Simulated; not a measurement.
# InS: electron bands

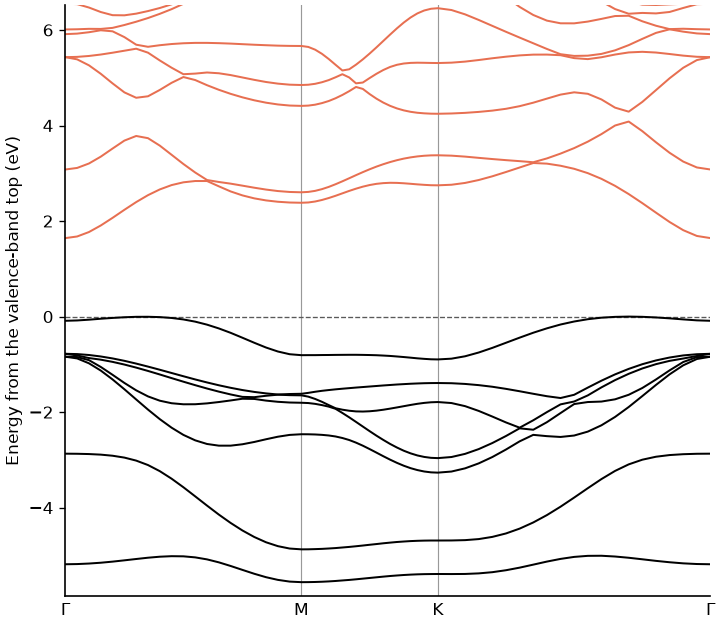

A single layer of InS with an oblique cell, 5.2 Å from its lowest to its highest nuclei, a = 3.923 Å and b = 6.795 Å in the plane at 30.0°. These bands were taken from a PBE calculation by the program (a plane-wave cutoff of 420 eV and 13 × 13 × 1 k-points). Zero is the top of the valence band.

On the lines shown, the highest filled state is between Γ and K (about 30 % of the way from Γ), the lowest empty one at Γ. That makes an indirect gap of 1.64 eV. Vertical transitions start at 1.73 eV, at Γ. Another maximum, between Γ and M (about 35 % of the way from Γ), lies only 4 meV lower. The uppermost set of filled bands, seven in number, spans 5.6 eV on these lines. PBE as a rule gives too small a gap, so the measured one is probably larger. Spin–orbit coupling is left out.

| point | highest filled (eV) | lowest empty (eV) | difference (eV) |
| --- | --- | --- | --- |
| Γ | −0.09 | 1.64 | 1.73 |
| M | −0.81 | 2.38 | 3.19 |
| K | −0.90 | 2.75 | 3.65 |

The run (SCF and bands, PBE, InS, 4 atoms, k-mesh 13×13×1, cutoff 420 eV) took 5.1 s on 4 threads of Intel Xeon 6975P-C (Granite Rapids), shared host.
